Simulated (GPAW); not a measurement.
# Core-hole calculation of the O K edge in NbAgO3 (Pm-3m), part 2 of 2

What does one-electron theory with a core hole give for the O K edge of NbAgO3 (Pm-3m)?

GPAW 26.7.0; X-ray absorption from dipole matrix elements to empty bands, plane-wave PAW LDA.

So far. Step 2 (Ground state of the crystal): The mesh shows a gap of 1.27 eV, so the hole is first treated in a charged cell, without the excited electron. Step 3 (Spectrum without a core hole, O atom 3): Main maxima below 24 eV (height): 2.5 eV (2.33), 8.1 eV (1.98), 13.4 eV (1.63) and 20.2 eV (1.14). A K edge sees empty p states; the first features are O p mixed into the empty d states of the Nb neighbours, and the broad ones above probably into the cations' higher empty bands.

## Step 5: Spectrum with FCH, O atom 3

The holes are 7.0 Å apart. In GPAW the data set carries the hole's charge, so charge=0 means a charged cell and charge=-1 a neutral one. The excited electron is left out and a uniform background balances the charge. After the field has converged, empty bands are computed with the density fixed and the dipole matrix elements are summed.

The input, xas.py:

```python
import numpy as np
from ase import Atoms
from ase.parallel import parprint, paropen
from gpaw import GPAW, PW, FermiDirac, Mixer, MixerDif, setup_paths
from gpaw.test import gen
setup_paths.insert(0, '.')
gen('O', name='fch1s', xcname='LDA', corehole=(1, 0, 1), write_xml=True)
from gpaw.mpi import world
world.barrier()

atoms = Atoms('Ag4Nb4O12',
    cell=[[4.023986, 4.023986, 4.023986],
     [-4.023986, 4.023986, -4.023986],
     [-4.023986, 4.023986, 4.023986]],
    scaled_positions=[[0.5, 0, 0],
     [0, 0.5, 0],
     [0.5, 0.5, 0.5],
     [0, 0, 0.5],
     [0, 0, 0],
     [0.5, 0.5, 0],
     [0, 0.5, 0.5],
     [0.5, 0, 0.5],
     [0, 0.75, 0.25],
     [0.5, 0.25, 0.25],
     [0, 0.25, 0.75],
     [0.5, 0.75, 0.75],
     [0.25, 0.25, 0],
     [0.75, 0.75, 0],
     [0.25, 0.75, 0.5],
     [0.75, 0.25, 0.5],
     [0.25, 0, 0.75],
     [0.75, 0.5, 0.75],
     [0.25, 0.5, 0.25],
     [0.75, 0, 0.25]],
    pbc=True)
atoms.calc = calc = GPAW(legacy_gpaw=True, mode=PW(500), xc='LDA', setups={8: 'fch1s'},
    kpts={'size': (3, 3, 3), 'gamma': True}, occupations=FermiDirac(0.02),
    charge=0, mixer=Mixer(0.1, 5, 50), maxiter=150,
    convergence={'density': 0.0001}, txt='scf.txt')
energy = atoms.get_potential_energy() + calc.get_reference_energy()
ef = calc.get_fermi_level()
out = dict(energy=energy, fermi=ef, forces=atoms.get_forces().tolist())
parprint(f'all-electron energy {energy:.4f} eV, Fermi level {ef:.4f} eV')
ev = np.array([[calc.get_eigenvalues(k, s) for k in range(len(calc.get_ibz_k_points()))] for s in range(calc.get_number_of_spins())])
out['homo'], out['lumo'], out['counts'] = ev[ev < ef].max(), ev[ev > ef].min(), sorted(set((ev < ef).sum((0, 2)).tolist()))
out['filled'] = (ev[:, 0] < ef).sum(1).tolist()

from ase.units import Ha
from gpaw.xas import dipole_matrix_elements
nb = int(calc.get_number_of_electrons() / 2) + 178
top, nb = nb, nb + 8 + nb // 12
nscf = calc.fixed_density(kpts={'size': (4, 4, 4), 'gamma': True}, nbands=nb,
    convergence={'bands': top, 'eigenstates': 1e-5}, maxiter=60, txt='nscf.txt')
cell = atoms.cell.array
ops = [cell.T @ U.T @ np.linalg.inv(cell.T) for U in nscf.wfs.kd.symmetry.op_scc]
filled = [96]  # bands filled in the ground state, by spin
E = np.arange(-6, 34, 0.1)
fwhm = np.interp(E, [4, 25], [0.9, 3.5])
Y, X, zero, highest = 0, 0, 1e9, 1e9
for spin in range(nscf.get_number_of_spins()):
    wfs = nscf.wfs
    A = dipole_matrix_elements(wfs.setups[8])
    eps = np.zeros((wfs.kd.nibzkpts, nb))
    d = np.zeros((3, A.shape[1], wfs.kd.nibzkpts, nb), complex)
    for kpt in wfs.kpt_u:
        if kpt.s == spin and 8 in kpt.P_ani:
            eps[kpt.k] = kpt.eps_n * Ha
            d[:, :, kpt.k] = (kpt.weight * wfs.nspins / 2) ** 0.5 * np.inner(A, kpt.P_ani[8])
    world.sum(eps)
    world.sum(d)
    T = np.einsum('amkn,bmkn->abkn', d, d.conj()).real
    T = sum(np.einsum('ai,ijkn,bj->abkn', R, T, R) for R in ops) / len(ops)
    empty = np.ones_like(eps, bool) & (np.arange(nb) >= filled[spin])
    zero, highest = min(zero, eps[empty].min()), min(highest, eps[:, top - 1].min())
    lines = [(eps, T, empty)] if spin == 0 else lines + [(eps, T, empty)]
for eps, T, empty in lines:
    f = np.einsum('aakn->akn', T).reshape(3, -1)
    x = eps.ravel() - zero
    w = np.interp(x, E, fwhm) / 2.35482
    g = np.exp(-0.5 * ((E[:, None] - x) / w) ** 2) / (w * (2 * np.pi) ** 0.5)
    Y = Y + (f * empty.ravel()) @ g.T
    X = X + (f * ~empty.ravel()) @ g.T
out.update(E=E.round(2).tolist(), xas=Y.tolist(), xes=X.tolist(), zero=zero, valid=highest - zero, nk=len(eps), nb=nb)
for i in range(0, len(E), 10):
    parprint(f'{E[i]:7.2f}', *(f'{v:10.3e}' for v in Y[:, i]))
import json
with paropen('out.json', 'w') as f:
    json.dump(out, f)
```

On the command line:

```console
OMP_NUM_THREADS=1 mpirun -n 4 gpaw python xas.py
```

Numbers of over 12 decimals in the logs are rounded to 6 here.

Log:

```text
Input parameters:
  convergence: {density: 0.0001}
  kpts: {gamma: True,
         size: (3, 3, 3)}
  maxiter: 150
  mixer: {backend: pulay,
          beta: 0.1,
          method: separate,
          nmaxold: 5,
          weight: 50}
  mode: {ecut: 500.0,
         name: pw}
  occupations: {fixmagmom: False,
                name: fermi-dirac,
                width: 0.02}
  setups: {8: fch1s}

Initialize ...

[... PAW data sets ...]

Reference energy: -1016824.479343  # eV

Spin-paired calculation

[... convergence settings ...]
Symmetries present (total): 8
  [... symmetry matrices ...]

27 k-points: 3 x 3 x 3 Monkhorst-Pack grid
6 k-points in the irreducible part of the Brillouin zone
       k-points in crystal coordinates                weights
   0:     0.00000000    0.00000000    0.00000000          1/27
   1:     0.33333333   -0.33333333    0.33333333          2/27
   2:     0.33333333    0.00000000    0.00000000          4/27
   3:     0.33333333    0.00000000    0.33333333          8/27
   4:     0.33333333    0.33333333    0.00000000          8/27
   5:     0.33333333    0.33333333    0.33333333          4/27

Wave functions: Plane wave expansion
  Cutoff energy: 500.000 eV
  Number of coefficients (min, max): 6590, 6611
  Pulay-stress correction: 0.000000 eV/Ang^3 (de/decut=0.000000)
  Using FFTW library
  Wavefunction extrapolation:
    Improved wavefunction reuse through dual PAW basis

Occupation numbers: Fermi-Dirac:
  width: 0.0200  # eV

Eigensolver
   Davidson(niter=2)

Densities:
  Coarse grid: 36*36*36 grid
  Fine grid: 72*72*72 grid
  Total Charge: 1.000000

Density mixing:
  Method: separate
  Backend: pulay
  Linear mixing parameter: 0.1
  old densities: 5
  Width of damping distribution: 1.1
  Damping of long wavelength oscillations: 50

[... Hamiltonian set-up ...]
Number of atoms: 20
Number of atomic orbitals: 148
Number of bands in calculation: 120
Number of valence electrons: 192
Bands to converge: occupied

... initialized

Initializing position-dependent things.

Density initialized from atomic densities
Creating initial wave functions:
  120 bands from LCAO basis set

                 O
                     O
            O O     Nb   O
                Ag
         O          O
             Ag        Ag
           O         O
         Nb   O     Nb
                  O
         O       Nb
             Ag

Atomic positions and initial magnetic moments

Positions:
   0 Ag     2.011993    2.011993    2.011993    ( 0.0000,  0.0000,  0.0000)
   1 Ag    -2.011993    2.011993   -2.011993    ( 0.0000,  0.0000,  0.0000)
   2 Ag    -2.011993    6.035979    2.011993    ( 0.0000,  0.0000,  0.0000)
   3 Ag    -2.011993    2.011993    2.011993    ( 0.0000,  0.0000,  0.0000)
   4 Nb     0.000000    0.000000    0.000000    ( 0.0000,  0.0000,  0.0000)
   5 Nb     0.000000    4.023986    0.000000    ( 0.0000,  0.0000,  0.0000)
   6 Nb    -4.023986    4.023986    0.000000    ( 0.0000,  0.0000,  0.0000)
[...]
17 O     -2.011993    8.047972    4.023986    ( 0.0000,  0.0000,  0.0000)
  18 O     -2.011993    4.023986    0.000000    ( 0.0000,  0.0000,  0.0000)
  19 O      2.011993    4.023986    4.023986    ( 0.0000,  0.0000,  0.0000)

Unit cell:
           periodic     x           y           z      points  spacing
  1. axis:    yes    4.023986    4.023986    4.023986    36     0.1581
  2. axis:    yes   -4.023986    4.023986   -4.023986    36     0.1581
  3. axis:    yes   -4.023986    4.023986    4.023986    36     0.1581

  Lengths:   6.969748   6.969748   6.969748
  Angles:   70.528779  70.528779 109.471221

Effective grid spacing dv^(1/3) = 0.1774

iter:   1  -228.889825
iter:   2  -208.005854   -0.75  -0.98
iter:   3  -188.984883   -0.08  -1.09
iter:   4  -190.945507   -1.57  -1.44
iter:   5  -188.378897   -1.56  -1.38
iter:   6  -187.580159   -1.48  -1.60
iter:   7  -187.544516   -2.37  -1.93
iter:   8  -187.540389c  -2.42  -2.47
iter:   9  -187.508230c  -3.29  -2.62
iter:  10  -187.506791c  -4.47  -2.78
iter:  11  -187.505902c  -4.67  -2.94
iter:  12  -187.505145c  -4.64  -3.15
iter:  13  -187.504688c  -4.85  -3.29
iter:  14  -187.504543c  -5.77  -3.54
iter:  15  -187.504524c  -5.97  -3.81
iter:  16  -187.504513c  -6.95  -4.04c
iter:  17  -187.504512c  -7.18  -4.31c
iter:  18  -187.504512c  -8.35c -4.56c

Converged after 18 iterations.

Dipole moment: (0.000000, 0.000000, -0.347663) |e|*Ang

Energy contributions relative to reference atoms: (reference = -1016824.479343)

Kinetic:         -1.867642
Potential:      -67.362118
External:        +0.000000
XC:            -116.945451
Entropy (-ST):   -0.000000
Local:           -1.329300
SIC:             +0.000000
--------------------------
Free energy:   -187.504512
Extrapolated:  -187.504512

Showing only first 2 kpts
 Kpt  Band  Eigenvalues  Occupancy
  0    94      4.75191    2.00000
  0    95      4.93414    2.00000
  0    96      6.23638    0.00000
  0    97      6.23639    0.00000

  1    94      4.65040    2.00000
  1    95      4.70528    2.00000
  1    96      6.19597    0.00000
[...]
Fermi level: 5.59384

Gap: 1.180 eV
Transition (v -> c):
  (s=0, k=0, n=95, [0.00, 0.00, 0.00]) -> (s=0, k=5, n=96, [0.33, 0.33, 0.33])
Direct/indirect transitions are different
Direct gap: 1.302 eV
Transition at: (s=0, k=0, n=95, [0.00, 0.00, 0.00])

Forces in eV/Ang:
  0 Ag    0.20809    0.20809   -0.00000
  1 Ag    0.20809   -0.20809   -0.00000
  2 Ag   -0.20809   -0.20809   -0.00000
  3 Ag   -0.20809    0.20809   -0.00000
  4 Nb    0.00000    0.00000   -3.98935
  5 Nb    0.00000    0.00000   -0.00000
  6 Nb   -0.00000    0.00000    3.98935
[...]
17 O     0.68857   -0.00000   -0.35832
 18 O    -0.68857    0.00000   -0.35832
 19 O     0.68857    0.00000    0.35832
Scalar-relativistic atomic LDA calculation for O (Oxygen, Z=8)
Core hole in 1s state (1s occupation: 1.0)
300 radial gridpoints.
|------------------------------------------------|
|------------------------------------------------|
[... the atom generator's iteration count ...]

Energy contributions:
-------------------------
Kinetic:      +54.046737
XC:            -5.876031
Potential:   -102.458324
-------------------------
Total:        -54.287618

state      eigenvalue         ekin         rmax
-----------------------------------------------
1s^1.0 :   -21.731873    30.611423        0.127
2s^2.0 :    -1.594915     4.066245        0.801
2p^4.0 :    -1.067100     3.825706        0.682
-----------------------------------------------
(units: Bohr and Hartree)

Generating PAW setup
Kinetic energy of the core from tauc = 30.636371
Cutoffs:
rc(s)=1.300
rc(p)=1.130
rc(d)=1.170
rc(vbar)=1.300
rc(comp)=1.260
rc(nct)=1.300

Kinetic energy of the core states: 30.611423
Charge: 1.0
Core electrons: 1.0
Valence electrons: 6.0
Pseudo-core charge: 0.000198
Shape function alpha=6.299
Pseudo-electron charge 5.280306
state    eigenvalue         norm
--------------------------------
2s(2) :    -1.594915     1.065643
*s    :    -0.594915
2p(4) :    -1.067100     0.787205
*p    :    -0.067100
*d    :     0.000000
--------------------------------

Diagonalizing with gridspacing h=0.050

state   all-electron     PAW
-------------------------------
2s:      -1.594915    -1.596334
2p:      -1.067100    -1.073375
*d:                   -0.060686
*f:                   -0.013559
-------------------------------
all-electron energy -1017011.9839 eV, Fermi level 5.5938 eV
[...]
31.00  5.942e-05  5.942e-05  8.215e-05
  32.00  5.896e-05  5.896e-05  1.129e-04
  33.00  5.872e-05  5.872e-05  1.338e-04
```

It took 4.9 min on 4 MPI ranks of Arm Neoverse V2, shared host; peak memory 0.63 GiB.

The O K spectrum, O atom 3, full core hole (charged cell) (energy from the lowest empty level; intensity scaled to a mean of 1 over the first 20 eV):

```csv
E (eV),intensity
-2.0,0.00
-0.5,0.01
1.0,0.74
2.5,1.25
4.0,0.84
5.5,0.93
7.0,2.03
8.5,1.26
10.0,0.29
11.5,0.75
13.0,1.58
14.5,0.67
16.0,0.54
17.5,0.84
19.0,1.21
20.5,1.13
22.0,0.66
23.5,0.36
25.0,0.36
26.5,0.53
28.0,0.72
29.5,0.89
31.0,1.11
```

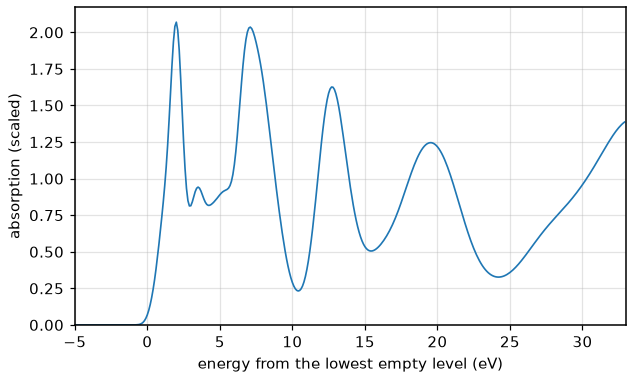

The O K edge, O atom 3, full core hole (charged cell): main maxima at 2.0, 7.1 and 12.7 eV.

Main maxima below 24 eV (height): 2.0 eV (2.07), 3.5 eV (0.94), 7.1 eV (2.04), 12.7 eV (1.63) and 19.5 eV (1.25). 

The hole costs E(hole) − E(ground) = 527.08 eV, and the lowest empty level of the hole cell on the spectrum's mesh lies at 6.07 eV, which puts the zero at 533.15 eV. One term is added: -8.83 eV, since the hole is spin-paired here and a spin-polarised one costs that much less in the free atom (computed apart). The photon energy is then 524.32 eV. The functional and the charged cell's background leave an error in such absolute values: in the free atom LDA prices this hole 4.1 eV below PBE (computed apart), and PBE is itself good to a few eV.

## Step 6: Excitation energy, O atom 3

With the excited electron kept in the cell the system stays neutral, and the energy difference is an excitation energy by itself. In a small cell that electron takes up a good share of the lowest empty band, or all of one, which shifts the value from the true onset.

Changed against the first core-hole run: core hole to XCH, with the smearing that suits a partly filled band.

The input, scf.py:

```python
import numpy as np
from ase import Atoms
from ase.parallel import parprint, paropen
from gpaw import GPAW, PW, FermiDirac, Mixer, MixerDif, setup_paths
from gpaw.test import gen
setup_paths.insert(0, '.')
gen('O', name='fch1s', xcname='LDA', corehole=(1, 0, 1), write_xml=True)
from gpaw.mpi import world
world.barrier()

atoms = Atoms('Ag4Nb4O12',
    cell=[[4.023986, 4.023986, 4.023986],
     [-4.023986, 4.023986, -4.023986],
     [-4.023986, 4.023986, 4.023986]],
    scaled_positions=[[0.5, 0, 0],
     [0, 0.5, 0],
     [0.5, 0.5, 0.5],
     [0, 0, 0.5],
     [0, 0, 0],
     [0.5, 0.5, 0],
     [0, 0.5, 0.5],
     [0.5, 0, 0.5],
     [0, 0.75, 0.25],
     [0.5, 0.25, 0.25],
     [0, 0.25, 0.75],
     [0.5, 0.75, 0.75],
     [0.25, 0.25, 0],
     [0.75, 0.75, 0],
     [0.25, 0.75, 0.5],
     [0.75, 0.25, 0.5],
     [0.25, 0, 0.75],
     [0.75, 0.5, 0.75],
     [0.25, 0.5, 0.25],
     [0.75, 0, 0.25]],
    pbc=True)
atoms.calc = calc = GPAW(legacy_gpaw=True, mode=PW(500), xc='LDA', setups={8: 'fch1s'},
    kpts={'size': (3, 3, 3), 'gamma': True}, occupations=FermiDirac(0.04),
    charge=-1, mixer=Mixer(0.1, 5, 50), maxiter=150,
    convergence={'density': 0.0001}, txt='scf.txt')
energy = atoms.get_potential_energy() + calc.get_reference_energy()
ef = calc.get_fermi_level()
out = dict(energy=energy, fermi=ef, forces=atoms.get_forces().tolist())
parprint(f'all-electron energy {energy:.4f} eV, Fermi level {ef:.4f} eV')
ev = np.array([[calc.get_eigenvalues(k, s) for k in range(len(calc.get_ibz_k_points()))] for s in range(calc.get_number_of_spins())])
out['homo'], out['lumo'], out['counts'] = ev[ev < ef].max(), ev[ev > ef].min(), sorted(set((ev < ef).sum((0, 2)).tolist()))
out['filled'] = (ev[:, 0] < ef).sum(1).tolist()
import json
with paropen('out.json', 'w') as f:
    json.dump(out, f)
```

On the command line:

```console
OMP_NUM_THREADS=1 mpirun -n 4 gpaw python scf.py
```

Log:

```text
Input parameters:
  charge: -1
  convergence: {density: 0.0001}
  kpts: {gamma: True,
         size: (3, 3, 3)}
  maxiter: 150
  mixer: {backend: pulay,
          beta: 0.1,
          method: separate,
          nmaxold: 5,
          weight: 50}
  mode: {ecut: 500.0,
         name: pw}
  occupations: {fixmagmom: False,
                name: fermi-dirac,
                width: 0.04}
  setups: {8: fch1s}

Initialize ...

[...]
2s(2) :    -1.594915     1.065643
*s    :    -0.594915
2p(4) :    -1.067100     0.787205
*p    :    -0.067100
*d    :     0.000000
--------------------------------

Diagonalizing with gridspacing h=0.050

state   all-electron     PAW
-------------------------------
2s:      -1.594915    -1.596334
2p:      -1.067100    -1.073375
*d:                   -0.060686
*f:                   -0.013559
-------------------------------
all-electron energy -1017005.5555 eV, Fermi level 6.9036 eV
[key lines of the parts left out:]
Converged after 16 iterations.
Dipole moment: (0.000000, 0.000000, -0.358164) |e|*Ang
Free energy:   -181.088423
Fermi level: 6.90361
```

Run time: 45 s. Hardware: 4 MPI ranks; peak memory 0.31 GiB.

The total-energy difference is 533.51 eV. With the free-atom term of -8.83 eV for this edge, the photon energy is 524.68 eV.

## Step 7: What the core hole does

Both curves are counted from their own zero, so only the shift of weight within the empty states shows.

```csv
E (eV),no hole,FCH
-2.0,0.00,0.00
-1.0,0.00,0.00
0.0,0.05,0.07
1.0,0.57,0.74
2.0,1.95,2.07
3.0,2.23,0.81
4.0,0.85,0.84
5.0,0.47,0.89
6.0,0.83,1.10
7.0,1.57,2.03
8.0,1.98,1.66
9.0,1.41,0.85
10.0,0.40,0.29
11.0,0.20,0.38
12.0,0.71,1.24
13.0,1.53,1.58
14.0,1.38,0.94
15.0,0.69,0.54
16.0,0.45,0.54
17.0,0.50,0.71
18.0,0.69,0.98
19.0,0.96,1.21
20.0,1.13,1.22
21.0,1.06,0.99
22.0,0.77,0.66
23.0,0.47,0.42
24.0,0.31,0.33
25.0,0.28,0.36
26.0,0.33,0.47
27.0,0.41,0.60
28.0,0.50,0.72
29.0,0.59,0.83
30.0,0.66,0.96
31.0,0.72,1.11
32.0,0.81,1.28
```

With each curve scaled to its own mean, the area from −2 to 6 eV with the hole is 5.8 against 6.5, and the centre of weight from −1 to 20 eV moves by +0.5 eV (first and strongest maxima below 20 eV: 2.5 eV (2.33), 8.1 eV (1.98) and 13.4 eV (1.63) without the hole, 2.0 eV (2.07), 7.1 eV (2.04) and 12.7 eV (1.63) with it): the weight at the onset falls, probably as the absorber's own filled states drop away from the neighbours' empty ones and mix less with them.

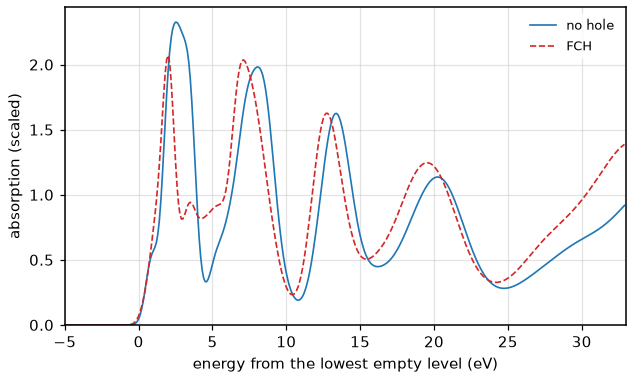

The O K edge with and without the core hole, each from its own zero; the highest intensity below 16 eV lies at 2.0 eV with the hole.

## Step 8: Summary of results

```json
{
  "absorber and edge": "O K, atom 3 of the ground-state input (counted from 1)",
  "surroundings": "2 Nb at 2.01 Å (linear, site symmetry 4/mmm)",
  "highest intensity below 16 eV": "2.0 eV above the zero, height 2.07",
  "photon energy of the zero, with the added terms": "524.3 eV (raw 533.2 eV; LDA puts this hole about 4 eV below PBE, itself good to a few eV)"
}
```

In words: The O K edge of atom 3, with 2 Nb at 2.01 Å (linear, site symmetry 4/mmm), has its highest intensity of the first 16 eV at 2.0 eV above the zero, near 526 eV in photon energy (LDA puts this hole about 4 eV below PBE, itself good to a few eV), 2.1 times the mean level of the first 20 eV (Gaussian full width 0.9 eV up to 4 eV, rising linearly to 3.5 eV at 25 eV). With each curve scaled to its own mean, the area from −2 to 6 eV with the hole is 5.8 against 6.5, and the centre of weight from −1 to 20 eV moves by +0.5 eV (first and strongest maxima below 20 eV: 2.5 eV (2.33), 8.1 eV (1.98) and 13.4 eV (1.63) without the hole, 2.0 eV (2.07), 7.1 eV (2.04) and 12.7 eV (1.63) with it): the weight at the onset falls, probably as the absorber's own filled states drop away from the neighbours' empty ones and mix less with them. The neutral-cell energy lies +0.4 eV from the charged-cell zero, a gap made of the charged-cell error and of where the added electron settles. The mesh is coarse (0.28 Å⁻¹ between points), so small maxima may be mesh ripples. Lifetime broadening is put in by hand, and intensities beyond about 20 eV depend on it and on the partial waves; weight that the partial waves miss at high energy is lost. The structure is a computed Materials Project entry and may be a hypothetical form.

[Banner, clock and machine lines of the logs are left out without a mark of their own.]

[Logs are printed without paths, hosts, clocks, repeated set-up lines and the standing remarks that a program may print on its own settings, such as how far it seeks lower states.]

[Hosts, paths, dates, database ids (printed as entryN), source tags and the programs' standing remarks are cut or masked in the printed files.]

[Lists of maxima count a maximum above −3 eV only where it reaches 4 % of the highest in the window and stands out from its surroundings by 2 % of it (1.5 % where it reaches 55 %); shoulders and weaker maxima are passed over, and of the rest the first, up to two pre-edge ones and the few strongest are named.]
